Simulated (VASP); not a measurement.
# CuCl (Nantokite): structure and properties in VASP

What structure does CuCl (Nantokite) take at this level, and what are its properties? The steps: relaxing cell and atoms (PBE + D3(BJ)), second relaxation, density, ELF and potential (PBE + D3(BJ)), bands along the symmetry lines (PBE + D3(BJ)), total and projected DOS (PBE + D3(BJ)), zone-centre phonons (PBE + D3(BJ)), optical spectrum (PBE + D3(BJ)) and band structure (PBE + D3(BJ)), changed input. The start is a cell from a database of measured crystal structures.

Calculated with VASP 6.6.1; PBE with D3(BJ); plane waves and PAW (Cu, Cl).

The database entry behind the starting cell differs from later determinations by our own check (0.1 to 0.3 % short, probably kX units), so it need not match the best structure at ambient conditions.

## (1) The starting structure

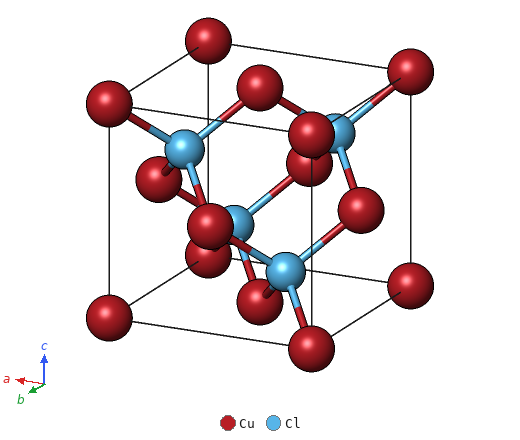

The starting structure, seen from a free direction (copper red, chlorine blue). This picture shows the conventional cell, with its axes. Bonds to atoms that aren't drawn are left out. Some periodic images of atoms are drawn too.

Coordinates:

```cif
data_structure
_symmetry_space_group_name_H-M 'P 1'
_symmetry_Int_Tables_number 1
_cell_length_a 3.8224
_cell_length_b 3.8224
_cell_length_c 3.8224
_cell_angle_alpha 60.000
_cell_angle_beta 60.000
_cell_angle_gamma 60.000
_cell_volume 39.49
loop_
_atom_site_label
_atom_site_type_symbol
_atom_site_fract_x
_atom_site_fract_y
_atom_site_fract_z
_atom_site_occupancy
Cu1 Cu 0.00000 0.00000 0.00000 1
Cl2 Cl 0.25000 0.25000 0.25000 1
```

## (2) Relaxing cell and atoms (PBE + D3(BJ))

Properties are meant for the cell that this level of theory prefers, so cell and atoms are relaxed first (ISIF = 3) until forces and stress are small; EDIFFG sets the threshold. PBE, the usual starting point, adds the gradient of the density. A dispersion term adds the long-range attraction that semilocal functionals lack. D3 with Becke-Johnson damping keeps a finite attraction at short range.

INCAR reads:

```
SYSTEM = CuCl
PREC = Accurate
ENCUT = 400
EDIFF = 1E-06
NELM = 100
ISMEAR = 0
SIGMA = 0.05
LREAL = .FALSE.
ALGO = Normal
GGA = PE
IVDW = 12
NBANDS = 15
LASPH = .TRUE.
LORBIT = 11
LWAVE = .FALSE.
LCHARG = .FALSE.
KPAR = 2
IBRION = 2
NSW = 60
ISIF = 3
EDIFFG = -0.01
```

POSCAR reads:

```
CuCl
1.0
    0.0000000000      2.7028500000      2.7028500000
    2.7028500000      0.0000000000      2.7028500000
    2.7028500000      2.7028500000      0.0000000000
Cu Cl
1 1
Direct
    0.0000000000      0.0000000000      0.0000000000
    0.2500000000      0.2500000000      0.2500000000
```

KPOINTS reads:

```
Automatic mesh
0
Gamma
7 7 7
0 0 0
```

PAW data sets: Cu and Cl (PBE family, release 64).

The run is started by

```bash
mpirun -np 2 vasp_std
```

What it wrote:

```text
[banner, memory and clock lines left out]
running    2 mpi-ranks, on    1 nodes
 distrk:  each k-point on    1 cores,    2 groups
 distr:  one band on    1 cores,    1 groups

 POSCAR found type information on POSCAR CuCl
 POSCAR found :  2 types and       2 ions
 LDA part: xc-table for (Slater+PW92), standard interpolation
 POSCAR, INCAR and KPOINTS ok, starting setup
 FFT: planning ... GRIDC
 FFT: planning ... GRID_SOFT
 FFT: planning ... GRID
 WAVECAR not read
 entering main loop
       N       E                     dE             d eps       ncg     rms          rms(c)
DAV:   1     0.107362801298E+03    0.10736E+03   -0.73196E+03   600   0.118E+03
DAV:   2     0.138349645815E+01   -0.10598E+03   -0.96976E+02   650   0.249E+02
DAV:   3    -0.635215755657E+01   -0.77357E+01   -0.76361E+01   803   0.745E+01
DAV:   4    -0.654298627146E+01   -0.19083E+00   -0.19073E+00   692   0.116E+01
DAV:   5    -0.655095469506E+01   -0.79684E-02   -0.79681E-02   852   0.259E+00    0.527E+00
DAV:   6    -0.641883974426E+01    0.13211E+00   -0.15034E+00   733   0.334E+01    0.313E+00
DAV:   7    -0.634272528231E+01    0.76114E-01   -0.47244E-01   649   0.184E+01    0.185E+00
DAV:   8    -0.634118891126E+01    0.15364E-02   -0.13281E-02   947   0.118E+00    0.689E-01
DAV:   9    -0.634106411255E+01    0.12480E-03   -0.33093E-03   807   0.152E+00    0.653E-02
DAV:  10    -0.634111104057E+01   -0.46928E-04   -0.45644E-04   968   0.438E-01    0.323E-02
DAV:  11    -0.634116367167E+01   -0.52631E-04   -0.97221E-05   789   0.118E-01    0.155E-02
DAV:  12    -0.634116148721E+01    0.21845E-05   -0.49744E-06   921   0.340E-02    0.814E-03
DAV:  13    -0.634116158300E+01   -0.95792E-07   -0.15688E-06   637   0.220E-02
   1 F= -.69027473E+01 E0= -.69027473E+01  d E =-.690275E+01
 curvature:   0.00 expect dE= 0.000E+00 dE for cont linesearch  0.000E+00
 trial: gam= 0.00000 g(F)=  0.930E-45 g(S)=  0.212E-01 ort = 0.000E+00 (trialstep = 0.100E+01)
 search vector abs. value=  0.212E-01
 bond charge predicted
       N       E                     dE             d eps       ncg     rms          rms(c)
DAV:   1    -0.678330765313E+01   -0.44215E+00   -0.62178E+00   600   0.505E+01    0.566E+00
DAV:   2    -0.653194557530E+01    0.25136E+00   -0.37218E+00   600   0.514E+01    0.233E+00
DAV:   3    -0.633567852241E+01    0.19627E+00   -0.71967E-01   600   0.287E+01    0.755E-01
DAV:   4    -0.633073657827E+01    0.49419E-02   -0.53007E-02   940   0.180E+00    0.519E-01
DAV:   5    -0.632861327583E+01    0.21233E-02   -0.91484E-03   769   0.307E+00    0.165E-01
DAV:   6    -0.632794563241E+01    0.66764E-03   -0.26827E-03   820   0.104E+00    0.786E-02
DAV:   7    -0.632789923616E+01    0.46396E-04   -0.15862E-04   805   0.162E-01    0.313E-02
DAV:   8    -0.632789176117E+01    0.74750E-05   -0.53363E-05   947   0.202E-01    0.127E-02
DAV:   9    -0.632789005493E+01    0.17062E-05   -0.69612E-06   914   0.529E-02    0.810E-03
DAV:  10    -0.632788997158E+01    0.83354E-07   -0.11087E-06   380   0.221E-02
   2 F= -.69143401E+01 E0= -.69143401E+01  d E =-.115928E-01
 trial-energy change:   -0.011593  1 .order   -0.011207   -0.021219   -0.001194
 step:   1.0532(harm=  1.0596)  dis= 0.00000  next Energy=    -6.914372 (dE=-0.116E-01)
 bond charge predicted
       N       E                     dE             d eps       ncg     rms          rms(c)
DAV:   1    -0.632780317224E+01    0.86883E-04   -0.18000E-02   600   0.282E+00    0.274E-01
DAV:   2    -0.632694966812E+01    0.85350E-03   -0.81955E-03   600   0.250E+00    0.941E-02
DAV:   3    -0.632661065017E+01    0.33902E-03   -0.14396E-03   607   0.118E+00    0.467E-02
DAV:   4    -0.632658384032E+01    0.26810E-04   -0.10566E-04   946   0.111E-01    0.231E-02
DAV:   5    -0.632658168923E+01    0.21511E-05   -0.13720E-05   957   0.921E-02    0.756E-03
DAV:   6    -0.632657993927E+01    0.17500E-05   -0.37681E-06   928   0.305E-02    0.205E-03
DAV:   7    -0.632657989722E+01    0.42050E-07   -0.23138E-07   314   0.480E-03
   3 F= -.69143859E+01 E0= -.69143859E+01  d E =-.116385E-01
 curvature:  -0.52 expect dE=-0.484E-06 dE for cont linesearch -0.484E-06
 trial: gam=-0.00656 g(F)=  0.738E-45 g(S)=  0.925E-06 ort = 0.140E-03 (trialstep = 0.101E+01)
 search vector abs. value=  0.140E-09
 reached required accuracy - stopping structural energy minimisation
```

Wall time 18 s (2 MPI ranks of Intel Xeon Platinum 8259CL at 2.50GHz (Skylake/Cascade Lake), shared host); peak memory 0.31 GiB; 30 s of CPU time.

Lines that name or quote the potential files are left out of all logs, and their timing lines are given in words.

Parts of OUTCAR (step 2):

```text
ion  position               nearest neighbor table
   1  0.000  0.000  0.000-   2 2.34   2 2.34   2 2.34   2 2.34
   2  0.250  0.250  0.250-   1 2.34   1 2.34   1 2.34   1 2.34

  LATTYP: Found a face centered cubic cell.
 ALAT       =     5.4057000000

 Subroutine GETGRP returns: Found 24 space group operations
 (whereof 24 operations were pure point group operations)

The static configuration has the point symmetry T_d .

 Found     20 irreducible k-points:

   k-points           NKPTS =     20   k-points in BZ     NKDIM =     20   number of bands    NBANDS=     15

   dimension x,y,z NGX =    28 NGY =   28 NGZ =   28
   dimension x,y,z NGXF=    56 NGYF=   56 NGZF=   56

   ENCUT  =  400.0 eV  29.40 Ry    5.42 a.u.   6.23  6.23  6.23*2*pi/ulx,y,z

   NELECT =      18.0000    total number of electrons

 k-points in reciprocal lattice and weights: Automatic mesh
   0.00000000  0.00000000  0.00000000       0.003
   0.14285714  0.00000000  0.00000000       0.023
   0.28571429  0.00000000  0.00000000       0.023
   0.42857143  0.00000000  0.00000000       0.023
   0.14285714  0.14285714  0.00000000       0.017
   0.28571429  0.14285714  0.00000000       0.070
   0.42857143  0.14285714  0.00000000       0.070
  -0.42857143  0.14285714  0.00000000       0.070
  -0.28571429  0.14285714  0.00000000       0.070
[...]
-0.42857143  0.42857143  0.14285714       0.070
  -0.28571429  0.42857143  0.14285714       0.070

 Edisp (eV)   -0.58645

 average (electrostatic) potential at core
       1 -65.7105       2 -92.8289

 E-fermi :   4.6015

 k-point     1 :       0.0000    0.0000    0.0000
  band No.  band energies     occupation
    ...
      5       2.7118      2.00000
      6       2.7118      2.00000
      7       4.3437      2.00000
      8       4.3437      2.00000
      9       4.3437      2.00000
     10       4.9728      0.00000
     11      11.0856      0.00000
     12      11.0856      0.00000
     13      11.0856      0.00000
     14      16.1587      0.00000
    ...

 k-point     2 :       0.1429    0.0000    0.0000
  band No.  band energies     occupation
    ...
      5       2.7002      2.00000
      6       2.7002      2.00000
      7       3.8720      2.00000
      8       4.2403      2.00000
      9       4.2403      2.00000
     10       5.8009      0.00000
     11      10.6801      0.00000
     12      11.3512      0.00000
     13      11.3512      0.00000
     14      15.5135      0.00000
    ...

 k-point     3 :       0.2857    0.0000    0.0000
  band No.  band energies     occupation
    ...
      5       2.7110      2.00000
      6       2.7110      2.00000
      7       3.2910      2.00000
      8       3.9948      2.00000
      9       3.9948      2.00000
     10       6.8916      0.00000
     11      10.5148      0.00000
     12      11.6454      0.00000
     13      11.6454      0.00000
     14      15.5423      0.00000
    ...

 Edisp (eV)   -0.58781

  Total      -0.00358    -0.00358    -0.00358    -0.00000    -0.00000     0.00000
  in kB      -0.15121    -0.15121    -0.15121    -0.00000    -0.00000     0.00000
  external pressure =       -0.15 kB  Pullay stress =        0.00 kB

  energy-cutoff  :      400.00
  volume of cell :       37.88
      direct lattice vectors                 reciprocal lattice vectors
     0.000000000  2.665668560  2.665668560    -0.187570206  0.187570206  0.187570206
     2.665668560  0.000000000  2.665668560     0.187570206 -0.187570206  0.187570206
     2.665668560  2.665668560  0.000000000     0.187570206  0.187570206 -0.187570206

 POSITION                                       TOTAL-FORCE (eV/Angst)
 -----------------------------------------------------------------------------------
      0.00000      0.00000      0.00000         0.000000      0.000000      0.000000
      1.33283      1.33283      1.33283        -0.000000     -0.000000     -0.000000
 -----------------------------------------------------------------------------------
    total drift:                               -0.000000     -0.000000     -0.000000

  FREE ENERGIE OF THE ION-ELECTRON SYSTEM (eV)
  ---------------------------------------------------
  free  energy   TOTEN  =        -6.9143858645 eV

  energy  without entropy=       -6.9143858645  energy(sigma->0) =       -6.91438586

 reached required accuracy - stopping structural energy minimisation

 total charge
# of ion       s       p       d       tot
------------------------------------------
    1        0.289   0.281   9.385   9.956
    2        1.585   3.513   0.000   5.098
--------------------------------------------------
tot          1.875   3.795   9.385  15.054

[... 3 further parts left out ...]
```

The gap is read on the k-mesh alone, so it is an upper bound where the band edges lie off the mesh. The run keeps the 24 symmetry operations of its start, so it cannot find a distortion of lower symmetry.

Step by step:

| step | energy less that of the first step (eV) | largest force (eV/Å) | pressure (GPa) | volume (Å³) |
| --- | --- | --- | --- | --- |
| 1 | 0.0000 | 0.0000 | -2.20 | 39.49 |
| 2 | -0.0116 | 0.0000 | -0.13 | 37.96 |
| 3 | -0.0116 | 0.0000 | -0.02 | 37.88 |

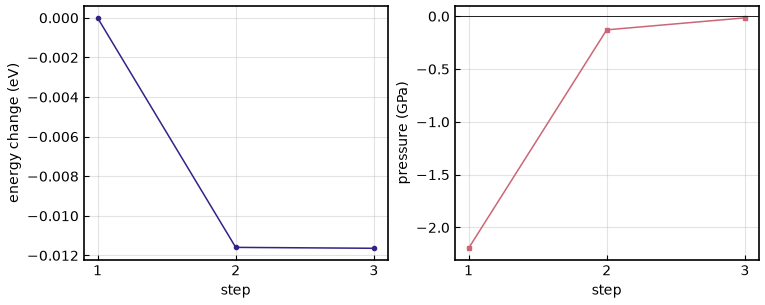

Energy and pressure along the relaxation.

| conventional cell, symmetrised | before | after | change |
| --- | --- | --- | --- |
| a (Å) | 5.406 | 5.331 | -1.4 % |
| b (Å) | 5.406 | 5.331 | -1.4 % |
| c (Å) | 5.406 | 5.331 | -1.4 % |
| volume (Å³/atom) | 19.75 | 18.94 | -4.1 % |

Final coordinates:

```xyz
2
Lattice="0.0000 2.6657 2.6657 2.6657 0.0000 2.6657 2.6657 2.6657 0.0000" Properties=species:S:1:pos:R:3 pbc="T T T"
Cu    0.0000    0.0000    0.0000
Cl    1.3328    1.3328    1.3328
```

This step gave:

```
electrons                       : 18
bands                           : 15
irreducible k-points            : 20
symmetry operations             : 24
free energy (TOTEN)             : -6.914 eV
Fermi energy                    : 4.601 eV
pressure                        : -0.01512 GPa
metallic                        : no
valence top at k                : 0, 0, 0
conduction bottom at k          : 0, 0, 0
least direct gap at k           : 0, 0, 0
SCF cycles over all ionic steps : 30
gap on the k-mesh               : 0.6291 eV
least direct gap on the k-mesh  : 0.6291 eV
```

It ends with forces that vanish by symmetry and a pressure of -0.02 GPa. The volume lies -4.1 % from that of the database's start, which holds the thermal and zero-point expansion of its experiment.

## (3) Second relaxation

A relaxation keeps the plane waves of the cell it began with, so it is repeated from the new cell, on a basis made for it.

INCAR is that of step 2.

POSCAR reads:

```
CuCl
1.0
    0.0000000000      2.6656685603      2.6656685603
    2.6656685603      0.0000000000      2.6656685603
    2.6656685603      2.6656685603      0.0000000000
Cu Cl
1 1
Direct
    0.0000000000      0.0000000000      0.0000000000
    0.2500000000      0.2500000000      0.2500000000
```

KPOINTS is that of step 2.

The run is started by

```bash
mpirun -np 2 vasp_std
```

What it wrote:

```text
[... set-up lines as in an earlier step ...]
 entering main loop
       N       E                     dE             d eps       ncg     rms          rms(c)
DAV:   1     0.979481824534E+02    0.97948E+02   -0.74044E+03   624   0.123E+03
DAV:   2     0.390212601644E+00   -0.97558E+02   -0.89912E+02   670   0.244E+02
DAV:   3    -0.636751899230E+01   -0.67577E+01   -0.66615E+01   754   0.688E+01
DAV:   4    -0.654087180729E+01   -0.17335E+00   -0.17320E+00   756   0.111E+01
DAV:   5    -0.654792365395E+01   -0.70518E-02   -0.70516E-02   817   0.233E+00    0.560E+00
DAV:   6    -0.641063750143E+01    0.13729E+00   -0.16518E+00   726   0.359E+01    0.334E+00
DAV:   7    -0.632460131608E+01    0.86036E-01   -0.51155E-01   656   0.198E+01    0.196E+00
DAV:   8    -0.632285416027E+01    0.17472E-02   -0.14804E-02   939   0.120E+00    0.719E-01
DAV:   9    -0.632256503749E+01    0.28912E-03   -0.36494E-03   790   0.170E+00    0.679E-02
DAV:  10    -0.632260119364E+01   -0.36156E-04   -0.48367E-04   960   0.443E-01    0.349E-02
DAV:  11    -0.632265213534E+01   -0.50942E-04   -0.10333E-04   850   0.138E-01    0.183E-02
DAV:  12    -0.632264918240E+01    0.29529E-05   -0.67597E-06   956   0.373E-02    0.991E-03
DAV:  13    -0.632264914468E+01    0.37724E-07   -0.21633E-06   733   0.281E-02
   1 F= -.69104551E+01 E0= -.69104551E+01  d E =-.691046E+01
 curvature:   0.00 expect dE= 0.000E+00 dE for cont linesearch  0.000E+00
 trial: gam= 0.00000 g(F)=  0.403E-45 g(S)=  0.622E-06 ort = 0.000E+00 (trialstep = 0.100E+01)
 search vector abs. value=  0.622E-06
 reached required accuracy - stopping structural energy minimisation
```

The job ended after 8.2 s (2 MPI ranks; peak memory 0.29 GiB; 14 s of CPU time).

Parts of OUTCAR (step 3):

```text
  LATTYP: Found a face centered cubic cell.
 ALAT       =     5.3313371206

The static configuration has the point symmetry T_d .

 Found     20 irreducible k-points:

   ENCUT  =  400.0 eV  29.40 Ry    5.42 a.u.   6.15  6.15  6.15*2*pi/ulx,y,z

   NELECT =      18.0000    total number of electrons

 E-fermi :   4.6014

 k-point     1 :       0.0000    0.0000    0.0000
  band No.  band energies     occupation
    ...
      5       2.7123      2.00000
      6       2.7123      2.00000
      7       4.3445      2.00000
      8       4.3445      2.00000
      9       4.3445      2.00000
     10       4.9724      0.00000
     11      11.0855      0.00000
     12      11.0855      0.00000
     13      11.0855      0.00000
     14      16.1590      0.00000
    ...

 k-point     2 :       0.1429    0.0000    0.0000
  band No.  band energies     occupation
    ...
      5       2.7007      2.00000
      6       2.7007      2.00000
      7       3.8725      2.00000
      8       4.2410      2.00000
      9       4.2410      2.00000
     10       5.8005      0.00000
     11      10.6799      0.00000
     12      11.3511      0.00000
     13      11.3511      0.00000
     14      15.5136      0.00000
    ...

 Edisp (eV)   -0.58781

  Total      -0.00293    -0.00293    -0.00293     0.00000     0.00000     0.00000
  in kB      -0.12400    -0.12400    -0.12400     0.00000     0.00000     0.00000
  external pressure =       -0.12 kB  Pullay stress =        0.00 kB

 POSITION                                       TOTAL-FORCE (eV/Angst)
 -----------------------------------------------------------------------------------
      0.00000      0.00000      0.00000        -0.000000      0.000000      0.000000
      1.33283      1.33283      1.33283         0.000000     -0.000000     -0.000000
 -----------------------------------------------------------------------------------
    total drift:                               -0.000000     -0.000000     -0.000000

  FREE ENERGIE OF THE ION-ELECTRON SYSTEM (eV)
  ---------------------------------------------------
  free  energy   TOTEN  =        -6.9104551120 eV

  energy  without entropy=       -6.9104551120  energy(sigma->0) =       -6.91045511

 total charge
# of ion       s       p       d       tot
------------------------------------------
    1        0.290   0.281   9.384   9.955
    2        1.585   3.513   0.000   5.098
--------------------------------------------------
tot          1.875   3.794   9.384  15.053

[... 6 parts as in an earlier step ...]

[... 6 further parts left out ...]
```

CONTCAR:

```
CuCl
   1.00000000000000
     0.0000000000000000    2.6656685602999999    2.6656685602999999
     2.6656685602999999    0.0000000000000000    2.6656685602999999
     2.6656685602999999    2.6656685602999999    0.0000000000000000
  Cu              Cl
     1     1
Direct
     0.0000000000000000    0.0000000000000000    0.0000000000000000
     0.2500000000000000    0.2500000000000000    0.2500000000000000
```

Little changed from the start: no atom moved by 0.005 Å and no cell edge by 0.1 %.

This step gave:

```yaml
free_energy_toten: -6.910 eV
pressure: -0.0124 GPa
scf_cycles_over_all_ionic_steps: 13
gap_on_the_k_mesh: 0.6279 eV
least_direct_gap_on_the_k_mesh: 0.6279 eV
```

It ends with forces that vanish by symmetry and a pressure of -0.01 GPa. The volume moved by under 0.01 %: the run met its threshold at the first step.

(Part 1 of 4 ends here.)

[Lines on the potential files, build, host, timing and source positions are cut from VASP's logs without a mark.]

[Logs are printed without paths, hosts, clocks, repeated set-up lines and the standing remarks that a program may print on its own settings, such as how far it seeks lower states.]

[Hosts, paths, dates, database ids (printed as entryN), source tags and the programs' standing remarks are cut or masked in the printed files.]

[A measured line is paired with the nearest computed mode of its activity, which favours agreement.]

[In band tables of VASP the shares of atoms and orbitals are scaled to a sum of 1 inside the atoms' spheres.]
